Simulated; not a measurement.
# The substitutional impurity Mo_Si in Si3N4 (P6_3/m) at charge −1

Aim: the structure, spin and electronic states of Mo_Si in Si3N4 (P6_3/m) with charge −1. The model is a cell of 126 host atoms with 1 Si taken out and 1 Mo put in.

Main program and level: unnamed code; plane-wave PAW DFT, PBEsol; relaxation and single points of a defect supercell at fixed charge in a uniform background.

### 1. Starting point

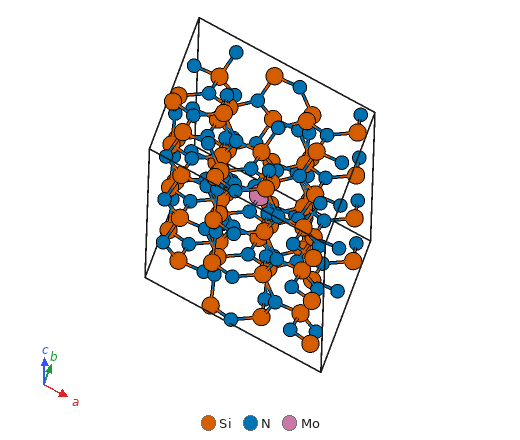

The starting structure, seen from a free direction (silicon orange, nitrogen blue, molybdenum pink). Some periodic images of atoms are drawn too.

The cell holds 126 atoms: 53 Si, 72 N and 1 Mo. Its edges and angles: a = 13.206 Å, b = 13.206 Å, c = 8.731 Å, α = 90.0°, β = 90.0°, γ = 120.0°. It derives from Si3N4 (space group P6_3/m). Nearest the centre at fractional (0.353, 0.473, 0.583): Mo44 at 0.00 Å, N62 at 1.73 Å, N113 at 1.74 Å, N71 at 1.74 Å, N67 at 1.74 Å, Si86 at 2.91 Å, Si2 at 2.91 Å, Si56 at 3.00 Å. The cell carries charge −1.

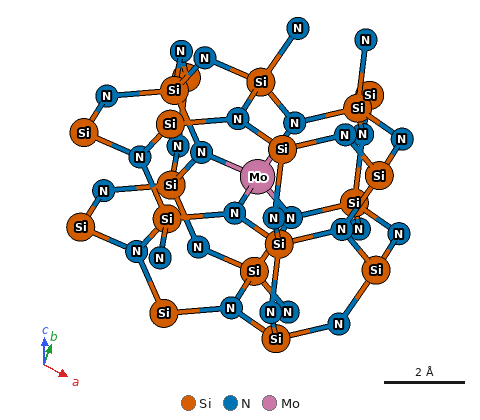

The atoms within 5 Å of the centre.

The host's dielectric constants go in as inputs: (4.29, 4.29, 4.37) for the electrons alone, (8.29, 8.29, 8.25) with the ions, from a response run on this crystal (DFPT, PBEsol) at that run's own cell.

The cell's shortest repeat is 8.7 Å.

Spin is on, and the cell's moment is fixed at 3 μB.

### 2. Relaxing the atoms, PBEsol

Random displacements of about 0.05 Å break the site symmetry at the start, so that the relaxation can reach a distorted minimum if there is one. Forces are taken at one point at (¼, ¼, ¼). The cell holds 1 electron more than the neutral one, with a uniform background that keeps it neutral on the whole. The moment is locked at 3 μB to get this spin state; other moments, where tried, are runs of their own.

File qm1_M3.relax/input.yaml:

```yaml
crystal:
  lattice:
    - [11.43668588, 6.60297367, 0.0]
    - [-11.43668588, 6.60297367, 0.0]
    - [0.0, 0.0, 8.73076733]
  atoms:
    - { symbol: Si, position: [0.01950046, 0.80655545, 0.25] }
    - { symbol: Si, position: [0.3528338, 0.47322211, 0.25] }
    - { symbol: Si, position: [0.68616713, 0.13988878, 0.25] }
    - { symbol: Si, position: [0.21294502, 0.01950046, 0.08333333] }
    - { symbol: Si, position: [0.54627835, 0.68616713, 0.08333333] }
    - { symbol: Si, position: [0.87961168, 0.3528338, 0.08333333] }
    - { symbol: Si, position: [0.13988878, 0.45372165, 0.08333333] }
    - { symbol: Si, position: [0.47322211, 0.12038832, 0.08333333] }
    - { symbol: Si, position: [0.80655545, 0.78705498, 0.08333333] }
    - { symbol: Si, position: [0.19344455, 0.21294502, 0.25] }
    - { symbol: Si, position: [0.52677789, 0.87961168, 0.25] }
    - { symbol: Si, position: [0.86011122, 0.54627835, 0.25] }
    - { symbol: Si, position: [0.12038832, 0.6471662, 0.25] }
    - { symbol: Si, position: [0.45372165, 0.31383287, 0.25] }
    - { symbol: Si, position: [0.78705498, 0.98049954, 0.25] }
    - { symbol: Si, position: [0.31383287, 0.86011122, 0.08333333] }
    - { symbol: Si, position: [0.6471662, 0.52677789, 0.08333333] }
    - { symbol: Si, position: [0.98049954, 0.19344455, 0.08333333] }
    - { symbol: "N", position: [0.0, 0.66666667, 0.25] }
    - { symbol: "N", position: [0.33333333, 0.33333333, 0.25] }
    - { symbol: "N", position: [0.66666667, 0.0, 0.25] }
    - { symbol: "N", position: [0.0, 0.33333333, 0.08333333] }
    - { symbol: "N", position: [0.33333333, 0.0, 0.08333333] }
    - { symbol: "N", position: [0.66666667, 0.66666667, 0.08333333] }
    - { symbol: "N", position: [0.21345843, 0.45653274, 0.25] }
    - { symbol: "N", position: [0.54679176, 0.12319941, 0.25] }
    - { symbol: "N", position: [0.8801251, 0.78986608, 0.25] }
    - { symbol: "N", position: [0.09025902, 0.8801251, 0.08333333] }
    - { symbol: "N", position: [0.42359235, 0.54679176, 0.08333333] }
    - { symbol: "N", position: [0.75692569, 0.21345843, 0.08333333] }
    - { symbol: "N", position: [0.12319941, 0.57640765, 0.08333333] }
    - { symbol: "N", position: [0.45653274, 0.24307431, 0.08333333] }
    - { symbol: "N", position: [0.78986608, 0.90974098, 0.08333333] }
    - { symbol: "N", position: [0.21013392, 0.09025902, 0.25] }
    - { symbol: "N", position: [0.54346726, 0.75692569, 0.25] }
    - { symbol: "N", position: [0.87680059, 0.42359235, 0.25] }
    - { symbol: "N", position: [0.1198749, 0.21013392, 0.08333333] }
    - { symbol: "N", position: [0.45320824, 0.87680059, 0.08333333] }
    - { symbol: "N", position: [0.78654157, 0.54346726, 0.08333333] }
    - { symbol: "N", position: [0.24307431, 0.78654157, 0.25] }
    - { symbol: "N", position: [0.57640765, 0.45320824, 0.25] }
    - { symbol: "N", position: [0.90974098, 0.1198749, 0.25] }
    - { symbol: Si, position: [0.01950046, 0.80655545, 0.58333333] }
    - { symbol: Mo, position: [0.3528338, 0.47322211, 0.58333333], spin: 3.0 }
    - { symbol: Si, position: [0.68616713, 0.13988878, 0.58333333] }
    - { symbol: Si, position: [0.21294502, 0.01950046, 0.41666667] }
    - { symbol: Si, position: [0.54627835, 0.68616713, 0.41666667] }
    - { symbol: Si, position: [0.87961168, 0.3528338, 0.41666667] }
    - { symbol: Si, position: [0.13988878, 0.45372165, 0.41666667] }
    - { symbol: Si, position: [0.47322211, 0.12038832, 0.41666667] }
    - { symbol: Si, position: [0.80655545, 0.78705498, 0.41666667] }
    - { symbol: Si, position: [0.19344455, 0.21294502, 0.58333333] }
    - { symbol: Si, position: [0.52677789, 0.87961168, 0.58333333] }
    - { symbol: Si, position: [0.86011122, 0.54627835, 0.58333333] }
    - { symbol: Si, position: [0.12038832, 0.6471662, 0.58333333] }
    - { symbol: Si, position: [0.45372165, 0.31383287, 0.58333333] }
    - { symbol: Si, position: [0.78705498, 0.98049954, 0.58333333] }
    - { symbol: Si, position: [0.31383287, 0.86011122, 0.41666667] }
    - { symbol: Si, position: [0.6471662, 0.52677789, 0.41666667] }
    - { symbol: Si, position: [0.98049954, 0.19344455, 0.41666667] }
    - { symbol: "N", position: [0.0, 0.66666667, 0.58333333] }
    - { symbol: "N", position: [0.33333333, 0.33333333, 0.58333333] }
    - { symbol: "N", position: [0.66666667, 0.0, 0.58333333] }
    - { symbol: "N", position: [0.0, 0.33333333, 0.41666667] }
    - { symbol: "N", position: [0.33333333, 0.0, 0.41666667] }
    - { symbol: "N", position: [0.66666667, 0.66666667, 0.41666667] }
    - { symbol: "N", position: [0.21345843, 0.45653274, 0.58333333] }
    - { symbol: "N", position: [0.54679176, 0.12319941, 0.58333333] }
    - { symbol: "N", position: [0.8801251, 0.78986608, 0.58333333] }
    - { symbol: "N", position: [0.09025902, 0.8801251, 0.41666667] }
    - { symbol: "N", position: [0.42359235, 0.54679176, 0.41666667] }
    - { symbol: "N", position: [0.75692569, 0.21345843, 0.41666667] }
    - { symbol: "N", position: [0.12319941, 0.57640765, 0.41666667] }
    - { symbol: "N", position: [0.45653274, 0.24307431, 0.41666667] }
    - { symbol: "N", position: [0.78986608, 0.90974098, 0.41666667] }
    - { symbol: "N", position: [0.21013392, 0.09025902, 0.58333333] }
    - { symbol: "N", position: [0.54346726, 0.75692569, 0.58333333] }
    - { symbol: "N", position: [0.87680059, 0.42359235, 0.58333333] }
    - { symbol: "N", position: [0.1198749, 0.21013392, 0.41666667] }
    - { symbol: "N", position: [0.45320824, 0.87680059, 0.41666667] }
    - { symbol: "N", position: [0.78654157, 0.54346726, 0.41666667] }
    - { symbol: "N", position: [0.24307431, 0.78654157, 0.58333333] }
    - { symbol: "N", position: [0.57640765, 0.45320824, 0.58333333] }
    - { symbol: "N", position: [0.90974098, 0.1198749, 0.58333333] }
    - { symbol: Si, position: [0.01950046, 0.80655545, 0.91666667] }
    - { symbol: Si, position: [0.3528338, 0.47322211, 0.91666667] }
    - { symbol: Si, position: [0.68616713, 0.13988878, 0.91666667] }
    - { symbol: Si, position: [0.21294502, 0.01950046, 0.75] }
    - { symbol: Si, position: [0.54627835, 0.68616713, 0.75] }
    - { symbol: Si, position: [0.87961168, 0.3528338, 0.75] }
    - { symbol: Si, position: [0.13988878, 0.45372165, 0.75] }
    - { symbol: Si, position: [0.47322211, 0.12038832, 0.75] }
    - { symbol: Si, position: [0.80655545, 0.78705498, 0.75] }
    - { symbol: Si, position: [0.19344455, 0.21294502, 0.91666667] }
    - { symbol: Si, position: [0.52677789, 0.87961168, 0.91666667] }
    - { symbol: Si, position: [0.86011122, 0.54627835, 0.91666667] }
    - { symbol: Si, position: [0.12038832, 0.6471662, 0.91666667] }
    - { symbol: Si, position: [0.45372165, 0.31383287, 0.91666667] }
    - { symbol: Si, position: [0.78705498, 0.98049954, 0.91666667] }
    - { symbol: Si, position: [0.31383287, 0.86011122, 0.75] }
    - { symbol: Si, position: [0.6471662, 0.52677789, 0.75] }
    - { symbol: Si, position: [0.98049954, 0.19344455, 0.75] }
    - { symbol: "N", position: [0.0, 0.66666667, 0.91666667] }
    - { symbol: "N", position: [0.33333333, 0.33333333, 0.91666667] }
    - { symbol: "N", position: [0.66666667, 0.0, 0.91666667] }
    - { symbol: "N", position: [0.0, 0.33333333, 0.75] }
    - { symbol: "N", position: [0.33333333, 0.0, 0.75] }
    - { symbol: "N", position: [0.66666667, 0.66666667, 0.75] }
    - { symbol: "N", position: [0.21345843, 0.45653274, 0.91666667] }
    - { symbol: "N", position: [0.54679176, 0.12319941, 0.91666667] }
    - { symbol: "N", position: [0.8801251, 0.78986608, 0.91666667] }
    - { symbol: "N", position: [0.09025902, 0.8801251, 0.75] }
    - { symbol: "N", position: [0.42359235, 0.54679176, 0.75] }
    - { symbol: "N", position: [0.75692569, 0.21345843, 0.75] }
    - { symbol: "N", position: [0.12319941, 0.57640765, 0.75] }
    - { symbol: "N", position: [0.45653274, 0.24307431, 0.75] }
    - { symbol: "N", position: [0.78986608, 0.90974098, 0.75] }
    - { symbol: "N", position: [0.21013392, 0.09025902, 0.91666667] }
    - { symbol: "N", position: [0.54346726, 0.75692569, 0.91666667] }
    - { symbol: "N", position: [0.87680059, 0.42359235, 0.91666667] }
    - { symbol: "N", position: [0.1198749, 0.21013392, 0.75] }
    - { symbol: "N", position: [0.45320824, 0.87680059, 0.75] }
    - { symbol: "N", position: [0.78654157, 0.54346726, 0.75] }
    - { symbol: "N", position: [0.24307431, 0.78654157, 0.91666667] }
    - { symbol: "N", position: [0.57640765, 0.45320824, 0.91666667] }
    - { symbol: "N", position: [0.90974098, 0.1198749, 0.91666667] }
  host:
    repeats: [1, 1, 3]
    atoms:
      - { symbol: Si, position: [0.01950046, 0.80655545, 0.75] }
      - { symbol: Si, position: [0.3528338, 0.47322211, 0.75] }
      # ... 40 more atoms of the perfect host
total_charge: -1
basis:
  ecutwfc: 420
  xc_grid: 2
hamiltonian:
  xc: pbesol
  pseudopotentials: { kind: paw, paw: { folder: soft_1 }, xc_functional: pbe }
kpoints:
  mp_grid: { grid: [1, 1, 1], shift: [0.25, 0.25, 0.25] }
magnetization:
  spin_polarized: true
  initial_magnetization: 3
  spin_locking: { lock_magnetization: hard }
scf:
  occupations: { method: fixed }
  max_iter: 80
output:
  forces: true
  charged_corrections:
    epsilon: [4.29, 4.29, 4.37]
    static_epsilon: [8.29, 8.29, 8.25]
    defect_position: [0.352834, 0.473222, 0.583333]
relax:
  f_tol: 0.02
  max_steps: 80
  random_displacement: { amplitude: 0.05, seed: 1932 }
checkpoint:
  write: "../qm1_M3.relax.run"
  compress: false
  write_wavefunctions: true
  write_every: 100000
```

Started as:

```
$ dft run input.yaml --threads 4 --pin off --max-ram 15073MiB --backend cpu --events-out ev --progress --plain --runs-dir out
```

Numbers of over 12 decimals in the logs are rounded to 6 here.

The program printed:

```text
[... repeated set-up lines and file paths are left out, and long positions are rounded to six places ...]
Engine: dft, x86_64-unknown-linux-gnu
Pseudopotentials: kind: paw
Pseudopotential: Si, paw, valence charge 4, recommended cutoff 420 eV (normal), soft_1/Si.paw
Pseudopotential: N, paw, valence charge 5, recommended cutoff 420 eV (normal), soft_1/N.paw
Pseudopotential: Mo, paw, valence charge 14, recommended cutoff 420 eV (normal), soft_1/Mo.paw
Functional definition: PBEsol
  exchange = pbesol_x
  correlation = pbesol_c
Crystal: 126 atoms, lattice volume = 1318.628 Å³
Basis set: ecut = 420 eV, 25805 PW (Γ), exchange–correlation on 180×180×120 points (8 copies of the dense FFT grid, shifted against one another)
Bands: 421, of which v1, the nominal top of the filled ones, is band 294 counted from 1 (293 counted from 0)
Symmetry: 1 space group operations
k-points: 1
Non-local potential: Si, projectors of the file, l = 0: 2, l = 1: 2, l = 2: 1
Non-local potential: N, projectors of the file, l = 0: 2, l = 1: 2, l = 2: 1
Non-local potential: Mo, projectors of the file, l = 0: 3, l = 1: 2, l = 2: 2, l = 3: 1
PAW form: soft (Blöchl's): semilocal exchange-correlation on the pseudo side does not see the compensation charge
PAW frozen core: Si, regenerated for the run's functional, and the local potential with it (the file was generated under x = pbe(κ = 0.804, μ = 0.219515), c = pbe(β = 0.066725))
PAW frozen core: N, regenerated for the run's functional, and the local potential with it (the file was generated under x = pbe(κ = 0.804, μ = 0.219515), c = pbe(β = 0.066725))
PAW frozen core: Mo, regenerated for the run's functional, and the local potential with it (the file was generated under x = pbe(κ = 0.804, μ = 0.219515), c = pbe(β = 0.066725))
PAW one-centre angular grid: Si, 110 points (default); XC on 64 Gauss nodes
PAW one-centre angular grid: N, 110 points (default); XC on 64 Gauss nodes
PAW one-centre angular grid: Mo, 590 points (default); XC on 64 Gauss nodes
Initial density: superposition of atomic densities (chi_scale 0.1, normalization cell, long waves kept (reshape's long-wave potential 0.11 eV rms))
Starting moments: Σ|m| = 3 μB on 1 of 126 sites
Initial wavefunctions: pseudopotential atomic-orbital guess
Functional: x = pbesol(κ = 0.804, μ = 0.123457), c = pbesol(β = 0.046)
SCF iter   1: F=—  HF=-65308.509230 eV  |F-HF|=—  |Δ(HF+E_count)|=         —  Δρ=7.40e-2 (↑7.40e-2 ↓7.40e-2)  dr2=2.99e2  dr2_m=1.29e0  M=3.000 μB ∫|m|=3.047 μB  β_m=0.30  ethr=3.10e-3  ⟨swp⟩=6.0  Hψ=3344  notcnv=0  defer=244
preconditioner: auto → Resta (q_TF=auto, 2.384 Å⁻¹)  ε∞=3.6  [insulator: Δε(μ)=0.596 eV  Ē_g=15.247 eV  n_scr=282 (ndim 8)  ℏωp=24.6 eV  f_vac=0.010  ε∞_Penn≈3.6]
spin=Collinear: Resta preconditioning applied to the charge; magnetization (m = ρ↑ − ρ↓) channel mixes plain (no charge-response kernel on spin).
SCF iter   2: F=—  HF=-65236.726877 eV  |F-HF|=—  |Δ(HF+E_count)|=    7.18e1  Δρ=3.85e-2 (↑3.82e-2 ↓3.85e-2)  dr2=7.62e1  dr2_m=7.54e-1  M=3.000 μB ∫|m|=3.056 μB  β_m=0.44  ethr=3.10e-3  ⟨swp⟩=3.0  Hψ=1452  notcnv=0  defer=248
SCF iter   3: F=—  HF=-65215.534853 eV  |F-HF|=—  |Δ(HF+E_count)|=    2.12e1  Δρ=1.42e-2 (↑1.42e-2 ↓1.42e-2)  dr2=5.26e0  dr2_m=1.74e-1  M=3.000 μB ∫|m|=3.069 μB  β_m=0.69  ethr=3.10e-3  ⟨swp⟩=4.0  Hψ=1214  notcnv=0  defer=248
SCF iter   4: F=—  HF=-65214.850933 eV  |F-HF|=—  |Δ(HF+E_count)|=   6.84e-1  Δρ=3.06e-3 (↑3.06e-3 ↓2.47e-3)  dr2=6.09e-1  dr2_m=5.09e-3  M=3.000 μB ∫|m|=3.081 μB  β_m=0.60  ethr=8.97e-4  ⟨swp⟩=3.5  Hψ=1422  notcnv=0  defer=248
SCF iter   5: F=—  HF=-65214.774051 eV  |F-HF|=—  |Δ(HF+E_count)|=   7.69e-2  Δρ=1.01e-3 (↑1.01e-3 ↓9.74e-4)  dr2=4.68e-2  dr2_m=1.62e-4  M=3.000 μB ∫|m|=3.080 μB  β_m=0.79  ethr=1.04e-4  ⟨swp⟩=5.0  Hψ=1212  notcnv=0  defer=251
[...]
Stability checked in part: among states of this total moment the steps that led to this state did not find it unstable. No probe was made; neither looks for a lower state of another moment (fixed_total_moment; see scf.lower_state_search)
Magnetization: 3.0000 μB (295.0000 up, 292.0000 down)
Absolute magnetization: 3.1118 μB (∫|ρ↑−ρ↓|, with the PAW one-centre terms)
Spin contamination: 0.0097 ħ² per cell (⟨S²⟩ above its minimum at these occupations)
Per-site moments (μB) at R_I (Å): [(0.00010147, 0.712023), (0.010610, 0.684602), (7.265412058012989e-5, 0.710678), [... 123 left out ...]
Free energy (F): -65224.253036 eV
Harris-Foulkes:  -65224.253036 eV  (|F-HF|=2.17e-8)
Internal energy: -65224.253036 eV  (E = F + TS)
E sigma→0 (E₀):  -65224.253036 eV
Fermi energy:    11.422334 (↑ 11.422334, ↓ 8.085206) eV
--- Per-component energies (eV) ---
  E_band       = 347.861220
  E_kinetic    = 12363.076748
  E_local      = -19908.039641  (includes V_loc(G=0)·N_el)
  E_nonlocal   = 3811.151755
  E_hartree    = 7081.660516
  E_xc         = -7506.584744
  E_vxc        = -8320.054824  (∫ρ·V_xc dr)
  E_paw        = -38455.536695  (= ΣΔE_a)
  E_vpaw       = -1761.655331  (= ΣTr[D̂ρ^β])
  E_aug_tail   = 0.064711  (compensation charges beyond the density's cutoff)
  E_ewald      = -22613.950817
  E_core_change = 3.905132  (= ΣΔE_core)
  E_smearing   = -0.000000  (= −TS)
  E_closure    = 0.000000  (closes the sum)
  E_deformation_potential = -16.428515  (in the stress; not in F)
  Σ components = -65224.253036   (vs F -65224.253036, Δ=0.00e0)
--- Forces (eV/Å), atoms counted from 1 ---
  atom   1  Si    -0.00017218    -0.00038665     0.00159508
  atom   2  Si    -0.00120927     0.00473627     0.01355378
  [... 41 atoms left out ...]
  atom  44  Mo     0.00067573    -0.00861882    -0.00399182
  [... 7 atoms left out ...]
  atom  52  Si     0.00569153    -0.00186600    -0.00128109
  [... 3 atoms left out ...]
  atom  56  Si    -0.01032397     0.00304235    -0.00078410
  [... 5 atoms left out ...]
  atom  62  N     -0.00373179     0.00166243     0.00003627
  [... 4 atoms left out ...]
  atom  67  N      0.00451214     0.00247158    -0.00405117
  [... 3 atoms left out ...]
  atom  71  N     -0.00209253    -0.00838396    -0.01156663
  [... 14 atoms left out ...]
  atom  86  Si    -0.00084348    -0.00074947    -0.01091816
  [... 2 atoms left out ...]
  atom  89  Si     0.00351657     0.00156895    -0.00858296
  [... 23 atoms left out ...]
  atom 113  N     -0.00565299    -0.00315394     0.00789353
  [... 13 atoms left out ...]
  max |Σ_I F_I| component: 4.81e-5 eV/Å
--- Charged-cell corrections in eV (Makov–Payne, q = -1.000 e, ε = [8.290, 8.290, 8.250]) ---
  F (periodic)     = -65224.253036  (uncorrected; the corrections below are reported, never added to it)
  E_corr1          = +0.218289  (monopole, q²α_M/2ε̄L, of the cell on which ε is isotropic)
  F Makov-Payne    = -65224.034746  (F + E_corr1; no measured alignment; for a localised charge, not one spread in a band: unchecked)
  no potential alignment in this run, which stands beside a crystal: run the host's input off dft write-host-input, and read the two finished runs by dft place-levels (neither reads a slab, a wire or a sheet, whose cell leaves a vacuum)
--- Band table (eV) ---
  k-point 0 ↑: bands = ["-51.3158", "-25.7010", "-25.6312", "-25.5957", [... 413 left out ...] "17.2740", "17.2986", "17.3229", "17.3405"]
  k-point 0 ↓: bands = ["-50.0738", "-24.5222", "-24.1949", "-24.1792", [... 413 left out ...] "17.2896", "17.3151", "17.3445", "17.3561"]
--- Relaxed structure (9 steps of the walk, 8 accepted, 0 SCFs on fresh bases) ---
  F+E_penalty+E_count = -65224.25303582 eV   max|allowed force component| = 1.355e-2 eV/Å
  atoms:
    - { symbol: Si, position: [0.019014, 0.805301, 0.249558] }
    - { symbol: Si, position: [0.351190, 0.473647, 0.248222] }
    [... 41 atoms left out ...]
    - { symbol: Mo, position: [0.370258, 0.476721, 0.583974] }
    [... 7 atoms left out ...]
    - { symbol: Si, position: [0.188799, 0.204291, 0.583995] }
    [... 3 atoms left out ...]
    - { symbol: Si, position: [0.453889, 0.307817, 0.583959] }
    [... 5 atoms left out ...]
    - { symbol: N, position: [0.328734, 0.311249, 0.584108] }
    [... 4 atoms left out ...]
    - { symbol: N, position: [0.210322, 0.459637, 0.583833] }
    [... 3 atoms left out ...]
    - { symbol: N, position: [0.434385, 0.559896, 0.388567] }
    [... 14 atoms left out ...]
    - { symbol: Si, position: [0.351230, 0.473586, 0.919616] }
    [... 2 atoms left out ...]
    - { symbol: Si, position: [0.552302, 0.692692, 0.755378] }
    [... 23 atoms left out ...]
    - { symbol: N, position: [0.434663, 0.559744, 0.779384] }
    [... 13 atoms left out ...]
[key lines of the parts left out:]
SCF converged after 6 iterations
```

Elapsed: 9.6 min, on 4 threads of Intel Xeon Platinum 8259CL at 2.50GHz (Skylake/Cascade Lake), shared host; peak memory 5.7 GiB; 36 min of CPU time.

(Part 1 of 2 ends here.)

[Logs are printed without paths, hosts, clocks, repeated set-up lines and the standing remarks that a program may print on its own settings, such as how far it seeks lower states.]

[Hosts, paths, dates, database ids (printed as entryN), source tags and the programs' standing remarks are cut or masked in the printed files.]

[A defect's name tells the site on which it was built; relaxed atoms can leave that site.]

[For some hosts the program warned that the k-mesh of the response run may be too coarse for force constants and the static dielectric constant; such warnings are not shown here.]
